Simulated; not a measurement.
# Where the states of CaIn lie

CaIn, cubic, space group Pm3̄m (No. 221), a = 3.843 Å. An r²SCAN calculation by the program (a plane-wave cutoff of 500 eV and 10 × 10 × 10 k-points); the density of states was taken on 14 × 14 × 14 k-points. Zero is the Fermi level. Much of the empty weight without a curve is what the projection leaves unassigned; part of that should be Ca 3d, which it lacks.

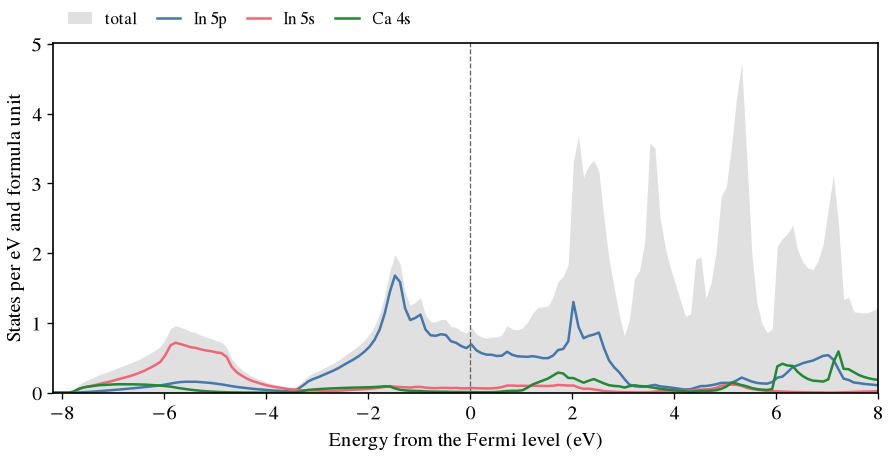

At the Fermi level lie 0.92 states per eV and formula unit, mainly In 5p (73 %). The tallest filled peak in the plot stands near −1.5 eV and is mainly In 5p (84 %).

The run has no spin–orbit coupling, which matters for In. The structure is taken as given: this run doesn't tell whether it is the form that the compound takes at room conditions.

Measured cost: 9.6 s on 4 threads of AMD EPYC 7R43 (Zen 3), shared host (SCF, fields at the nuclei and DOS, r2SCAN, CaIn, 2 atoms, k-mesh 10×10×10, cutoff 500 eV, dense mesh 14×14×14).
